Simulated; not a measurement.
# K: a listed cell, distorted in several ways, part 2 of 2

How do energy, forces, pressure and gap of K change under random distortions, further strains and shifts, swapped elements, other functionals? Each case is one self-consistent run.

DFT PBEsol, scalar-relativistic, plane waves, PAW.

## 7. Substitution of an element, cell strained: K → Na

Input file input.yaml:

```yaml
crystal:
  lattice:
    - [-2.0328475814, 2.0328475814, 7.4072533765]
    - [2.0328475814, -2.0328475814, 7.4072533765]
    - [2.0328475814, 2.0328475814, -7.4072533765]
  atoms:
    - { symbol: Na, position: [0.25, 0.75, 0.5] }
    - { symbol: Na, position: [0.5, 0.5, 0.0] }
basis:
  ecutwfc: 420
kpoints:
  mp_grid: { grid: [14, 14, 14] }
hamiltonian:
  xc: pbesol
scf:
  occupations: { method: gaussian, width: 0.1 }
output:
  forces: true
  stress: true
  eigenvalues: true
  populations: true
  write_density: true
  write_potential: true
  elf: true
  volumetric_format: npy
```

Command:

```sh
$ dft run input.yaml --threads 1 --pin off --max-ram 1331MiB --backend cpu --events-out ev --progress --plain --runs-dir out
```

What it wrote:

```text
Warning: RAYON_NUM_THREADS=1 ignored (pool sized by the plan → 1); use --threads N
basis.fft_grid_basis auto: the FFT boxes are laid along the combinations [[1, -1, 0], [0, 1, 0], [1, 0, 1]] of the cell's own vectors, 5.750, 7.946 and 4.066 Å long. The dense box has 40×54×30 points. Along the cell's own vectors, as sized, it would have 54×54×54, 2.43 times as many. Of the 16 symmetry operations that the crystal satisfies within crystal.symmetry.tolerance (time reversal apart; of a slab, those that keep its plane) the dense box along the cell's own vectors carries 16, and the one as laid loses 14 of those. basis.fft_grid_basis: typed keeps the cell's own vectors: state it where this run's energies or levels are differenced outside the engine with another run's, or held beside a run that keeps those vectors. Those combinations have planes normal to reciprocal vector 3, as the cell's own vectors have. Each planar average written beside output.write_density, output.write_potential has a row for each plane of the box: 30. The volumetric files lie along those combinations, not along the cell's own vectors: a cube or XSF file states them, and fields.json those of NumPy files.
Engine: dft, x86_64-unknown-linux-gnu
Pseudopotentials: kind: paw
Pseudopotential: Na, paw, valence charge 9, recommended cutoff 420 eV (normal), Na.paw
Functional definition: PBEsol
  exchange = pbesol_x
  correlation = pbesol_c
Crystal: 2 atoms, lattice volume = 122.441 Å³
Basis set: ecut = 420 eV, 2405 PW (Γ), FFT grids on a1−a2, a2, a1+a3, exchange–correlation on 80×108×60 points (8 copies of the dense FFT grid, shifted against one another)
Bands: 13, of which v1, the nominal top of the filled ones, is band 9 counted from 1 (8 counted from 0)
Symmetry: 16 space group operations
Space group: I41/amd (ITA 141), of the structure as read, at distance tolerance 5.0e-5 Å
k-points: 244 of 2744
Non-local potential: Na, projectors of the file, l = 0: 3, l = 1: 2, l = 2: 1
PAW form: soft (Blöchl's): semilocal exchange-correlation on the pseudo side does not see the compensation charge
PAW frozen core: Na, regenerated for the run's functional, and the local potential with it (the file was generated under x = pbe(κ = 0.804, μ = 0.2195149727645171), c = pbe(β = 0.06672455060314922))
PAW one-centre angular grid: Na, 110 points (default); XC on 64 Gauss nodes
Initial density: superposition of atomic densities (neutral atoms: chi_scale 0, normalization atom), corrected by the library's trained network
Initial wavefunctions: pseudopotential atomic-orbital guess
Functional: x = pbesol(κ = 0.804, μ = 0.12345679012345678), c = pbesol(β = 0.046)
SCF iter   1: F=—  HF=-2951.304813 eV  |F-HF|=—  |Δ(HF+E_count)|=         —  Δρ=1.16e-3  dr2=1.06e-3  ethr=1.77e-3  ⟨swp⟩=4.2  Hψ=15212  notcnv=0
preconditioner: auto → Kerker (q_TF=auto, 1.982 Å⁻¹)  [metal: Δε(μ)=0.003 eV  Ē_g=3.411 eV  σ=0.100 eV  W_gap=0.02  n_scr=12 (ndim 8)  ℏωp=4.7 eV  f_vac=0.000  D(μ)=1.44/eV (n_scr^D=2)]
SCF iter   2: F=—  HF=-2951.303814 eV  |F-HF|=—  |Δ(HF+E_count)|=   9.99e-4  Δρ=5.06e-4  dr2=4.53e-4  ethr=5.90e-6  ⟨swp⟩=2.0  Hψ=6844  notcnv=0
SCF iter   3: F=—  HF=-2951.303984 eV  |F-HF|=—  |Δ(HF+E_count)|=   1.70e-4  Δρ=1.93e-4  dr2=1.33e-4  ethr=2.51e-6  ⟨swp⟩=2.0  Hψ=4854  notcnv=0
SCF iter   4: F=—  HF=-2951.304009 eV  |F-HF|=—  |Δ(HF+E_count)|=   2.45e-5  Δρ=9.49e-5  dr2=7.54e-6  ethr=7.38e-7  ⟨swp⟩=2.0  Hψ=5359  notcnv=0
SCF iter   5: F=—  HF=-2951.303995 eV  |F-HF|=—  |Δ(HF+E_count)|=   1.31e-5  Δρ=6.42e-5  dr2=1.83e-6  ethr=4.19e-8  ⟨swp⟩=2.0  Hψ=5357  notcnv=0
SCF iter   6: F=—  HF=-2951.303994 eV  |F-HF|=—  |Δ(HF+E_count)|=   1.56e-6  Δρ=1.63e-5  dr2=1.38e-7  ethr=1.01e-8  ⟨swp⟩=2.0  Hψ=5091  notcnv=0
SCF iter   7: F=-2951.303994 eV  HF=-2951.303994 eV  |F-HF|=5.78e-9  |Δ(HF+E_count)|=   8.11e-8  Δρ=3.44e-6  dr2=7.56e-9  ethr=5.56e-10  ⟨swp⟩=7.0  Hψ=15868  notcnv=0
SCF 1 converged in 7 iterations: F = -2951.303994 eV  dr2 = 7.56e-9
SCF converged after 7 iterations
Free energy (F): -2951.303994 eV
Harris-Foulkes:  -2951.303994 eV  (|F-HF|=5.78e-9)
Internal energy: -2951.296816 eV  (E = F + TS)
E sigma→0 (E₀):  -2951.300405 eV
Entropy (-TS):   -0.007178 eV (-3.589 meV/atom)
Fermi energy:    0.057092 eV
--- Per-component energies (eV) ---
  E_band       = -517.628634
  E_kinetic    = 238.722934
  E_local      = -3175.806716  (includes V_loc(G=0)·N_el)
  E_nonlocal   = 231.320917
  E_hartree    = 1181.005472
  E_xc         = -73.918031
  E_vxc        = -95.492197  (∫ρ·V_xc dr)
  E_paw        = -506.978244  (= ΣΔE_a)
  E_vpaw       = -78.382720  (= ΣTr[D̂ρ^β])
  E_aug_tail   = -0.000051  (compensation charges beyond the density's cutoff)
  E_ewald      = -845.752484
  E_core_change = 0.109388  (= ΣΔE_core)
  E_smearing   = -0.007178  (= −TS)
  E_closure    = 0.000000  (closes the sum)
  Σ components = -2951.303994   (vs F -2951.303994, Δ=0.00e0)
--- Forces (eV/Å), atoms counted from 1 ---
  atom   1  Na     0.00000000     0.00000000     0.00000000
  atom   2  Na     0.00000000     0.00000000     0.00000000
  max |Σ_I F_I| component: 4.34e-19 eV/Å
--- Stress (GPa, compression-positive) ---
       -1.333832      -0.000000       0.000000
       -0.000000      -1.333832       0.000000
        0.000000      -0.000000      -1.478120
  P = ⅓ Tr σ = -1.3819 GPa (-13.819 kbar)
--- Band table (eV; the first three rows and the last of 244) ---
  k-point 0: bands = ["-53.1848", "-53.1846", "-25.2625", "-25.2588", "-25.2588", "-25.2584", "-25.2584", "-25.2558", "-2.3020", "0.4185", "0.4795", "6.7497", "6.7796"]
  k-point 1: bands = ["-53.1847", "-53.1846", "-25.2624", "-25.2591", "-25.2591", "-25.2587", "-25.2587", "-25.2558", "-2.2076", "0.5135", "0.5677", "5.7972", "5.8249"]
  k-point 2: bands = ["-53.1847", "-53.1845", "-25.2621", "-25.2600", "-25.2600", "-25.2596", "-25.2594", "-25.2559", "-1.9251", "0.7974", "0.8319", "4.8450", "4.8754"]
  k-point 243: bands = ["-53.1847", "-53.1847", "-25.2592", "-25.2592", "-25.2591", "-25.2591", "-25.2581", "-25.2581", "-1.6065", "-1.6065", "3.7769", "3.7769", "6.5337"]
--- Löwdin populations: 2 sites ---
  site symbol       q [e]
     0     Na      8.9534
     1     Na      8.9534
  spilling = 0.005177 (of n_electrons = 18.000000)
```

It took 14 s on 1 thread of an x86-64 CPU, shared host; peak memory 0.62 GiB.

By site:

```
atom  Löwdin electrons
 Na1              8.95
 Na2              8.95
```

The maps below are laid out on this run's own conventional cell (a, b, c = 4.066, 4.066, 14.815 Å).

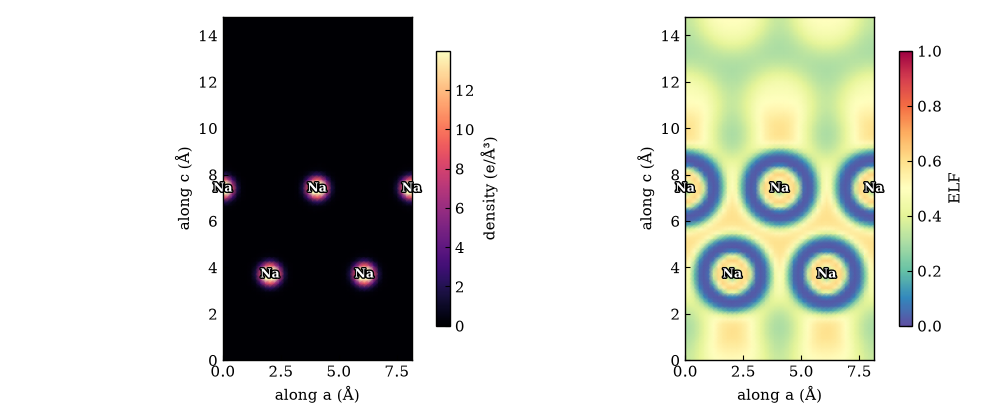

Density (left) and ELF (right) in a lattice plane of the grid's cell (edges 4.07 and 14.81 Å, at 0.000 of the third edge), which holds Na. Only atoms in the plane are labelled; the density scale stops at 13.99 e/Å³. Both are smooth fields of the valence electrons: close to the nuclei they are not physical.

## 8. Another functional, on a distorted cell: PBE

The change: strain xx, yy, zz, yz, xz, xy = +0.0, +0.0, -1.5, +0.0, +0.0, +0.0 %.

Input file input.yaml:

```yaml
crystal:
  lattice:
    - [-2.2074245333, 2.2074245333, 7.9226857078]
    - [2.2074245333, -2.2074245333, 7.9226857078]
    - [2.2074245333, 2.2074245333, -7.9226857078]
  atoms:
    - { symbol: K, position: [0.25, 0.75, 0.5] }
    - { symbol: K, position: [0.5, 0.5, 0.0] }
basis:
  ecutwfc: 420
kpoints:
  mp_grid: { grid: [14, 14, 14] }
hamiltonian:
  xc: pbe
scf:
  occupations: { method: gaussian, width: 0.1 }
output:
  forces: true
  stress: true
  eigenvalues: true
```

Command:

```sh
$ dft run input.yaml --threads 1 --pin off --max-ram 1331MiB --backend cpu --events-out ev --progress --plain --runs-dir out
```

What it wrote, cut to the lines that bear on the results:

```text
Warning: RAYON_NUM_THREADS=1 ignored (pool sized by the plan → 1); use --threads N
[...]
[... 2 set-up lines as earlier in the session ...]
Functional definition: PBE
[...]
Crystal: 2 atoms, lattice volume = 154.420 Å³
Basis set: ecut = 420 eV, 3043 PW (Γ), FFT grids on a1+a3, a2+a3, a3, exchange–correlation on 60×60×120 points (8 copies of the dense FFT grid, shifted against one another)
Bands: 13, of which v1, the nominal top of the filled ones, is band 9 counted from 1 (8 counted from 0)
[... 1 set-up line as earlier in the session ...]
Space group: I41/amd (ITA 141), of the structure as read, at distance tolerance 5.4e-5 Å
k-points: 244 of 2744
[...]
SCF iter   1: F=—  HF=-3075.446337 eV  |F-HF|=—  |Δ(HF+E_count)|=         —  Δρ=5.94e-4  dr2=1.07e-3  ethr=1.77e-3  ⟨swp⟩=6.2  Hψ=20750  notcnv=0
[...]
SCF iter   7: F=-3075.446115 eV  HF=-3075.446115 eV  |F-HF|=3.22e-9  |Δ(HF+E_count)|=   4.74e-7  Δρ=2.74e-6  dr2=3.04e-8  ethr=5.56e-10  ⟨swp⟩=3.5  Hψ=13925  notcnv=0
[...]
SCF converged after 7 iterations
Free energy (F): -3075.446115 eV
[...]
E sigma→0 (E₀):  -3075.441910 eV
Entropy (-TS):   -0.008409 eV (-4.204 meV/atom)
Fermi energy:    1.594263 eV
[...]
--- Forces (eV/Å), atoms counted from 1 ---
  atom   1  K      0.00000000    -0.00000000     0.00000000
  atom   2  K      0.00000000     0.00000000     0.00000000
[...]
--- Stress (GPa, compression-positive) ---
       -0.030485       0.000000      -0.000000
        0.000000      -0.030485       0.000000
        0.000000      -0.000000       0.066275
  P = ⅓ Tr σ = 0.0018 GPa (0.018 kbar)
--- Band table (eV; the first three rows and the last of 244) ---
  k-point 0: bands = ["-30.6647", "-30.6605", "-14.1846", "-14.1155", "-14.1155", "-14.1115", "-14.1115", "-14.1096", "-0.5090", "1.8612", "2.0390", "4.7244", "4.7278"]
[...]
```

Run time: 13 s. Hardware: 1 thread of an x86-64 CPU, shared host; peak memory 0.72 GiB.

## 9. Changing settings: mp_grid.grid [5, 5, 5], mp_grid.shift [0.5, 0.5, 0.5]

Changes to input.yaml since step 8:

```diff
@@ -11,3 +11,3 @@
 kpoints:
-  mp_grid: { grid: [14, 14, 14] }
+  mp_grid: { grid: [5, 5, 5], shift: [0.5, 0.5, 0.5] }
 hamiltonian:
@@ -18,3 +18,3 @@
   forces: true
+  eigenvalues: true
   stress: true
-  eigenvalues: true
```

Command:

```sh
$ dft run input.yaml --threads 1 --pin off --max-ram 1331MiB --backend cpu --events-out ev --progress --plain --runs-dir out
```

What it wrote, cut to the lines that bear on the results:

```text
Warning: RAYON_NUM_THREADS=1 ignored (pool sized by the plan → 1); use --threads N
[...]
[... 3 set-up lines as earlier in the session ...]
[...]
Crystal: 2 atoms, lattice volume = 154.420 Å³
Basis set: ecut = 420 eV, 3043 PW (Γ), FFT grids on a1+a3, a2+a3, a3, exchange–correlation on 60×60×120 points (8 copies of the dense FFT grid, shifted against one another)
Bands: 13, of which v1, the nominal top of the filled ones, is band 9 counted from 1 (8 counted from 0)
[... 2 set-up lines as earlier in the session ...]
k-points: 18 of 125
[...]
SCF iter   1: F=—  HF=-3075.448403 eV  |F-HF|=—  |Δ(HF+E_count)|=         —  Δρ=6.13e-4  dr2=1.17e-3  ethr=1.77e-3  ⟨swp⟩=6.0  Hψ=1545  notcnv=0
[...]
SCF iter   6: F=-3075.448468 eV  HF=-3075.448468 eV  |F-HF|=5.51e-8  |Δ(HF+E_count)|=   1.08e-7  Δρ=5.74e-6  dr2=8.87e-8  ethr=5.56e-10  ⟨swp⟩=4.3  Hψ=1219  notcnv=0
[...]
SCF converged after 6 iterations
Free energy (F): -3075.448468 eV
[...]
E sigma→0 (E₀):  -3075.441241 eV
Entropy (-TS):   -0.014453 eV (-7.227 meV/atom)
Fermi energy:    1.480180 eV
[...]
--- Forces (eV/Å), atoms counted from 1 ---
  atom   1  K     -0.00000000     0.00000000     0.00000000
  atom   2  K     -0.00000000     0.00000000     0.00000000
[...]
--- Stress (GPa, compression-positive) ---
       -0.005612      -0.000000      -0.000000
       -0.000000      -0.005612       0.000000
        0.000000      -0.000000       0.027205
  P = ⅓ Tr σ = 0.0053 GPa (0.053 kbar)
--- Band table (eV; the first three rows and the last of 18) ---
  k-point 0: bands = ["-30.6634", "-30.6602", "-14.1746", "-14.1404", "-14.1373", "-14.1339", "-14.1302", "-14.1120", "0.2067", "2.0985", "2.8997", "4.3139", "4.4105"]
[...]
```

Wall time 1.2 s (1 thread of an x86-64 CPU, shared host); peak memory 0.38 GiB.

```
    run     ending  energy change  pressure (GPa)  gap (eV)  force (eV/Å)  cycles   time
 step 8  converged              0             0.0      0.00          0.00       7   13 s
variant  converged  -1.2 meV/atom             0.0      0.00          0.00       6  1.2 s
```

Changing the k-point mesh moves the energy by -1.2 meV/atom. The energy is not variational in the mesh, so the sign tells nothing. Cost: 6 SCF cycles against 7, 1.2 s against 13 s.

## 10. All points side by side

The summary covers parts 1 to 2.

```
step                                               case  energy (meV/atom)  pressure (GPa)  largest force (eV/Å)  gap on the mesh (eV)
   2                     a distortion of lower symmetry               +0.0            -0.2                  0.18                  0.00
   4             random moves and strain, cell strained              -3.2*            -0.4                  0.02                  0.00
   7  substitution of an element, cell strained: K → Na                n/a            -1.4                  0.00                  0.00
   8       another functional, on a distorted cell: PBE                n/a             0.0                  0.00                  0.00
```

Energies are counted from step 2, with the smearing taken to zero; a star marks another k mesh, which can shift energies by itself, so starred rows don't rank against the others. Other atoms or functionals have another zero of energy (n/a). A gap of 0.00 means none on the mesh at this level.

In words: Among the distorted cells of the listed formula and level the largest force, 0.18 eV/Å, comes in step 2, shared by 2 atoms. The distorted cells of the listed formula and level show no gap on the mesh.
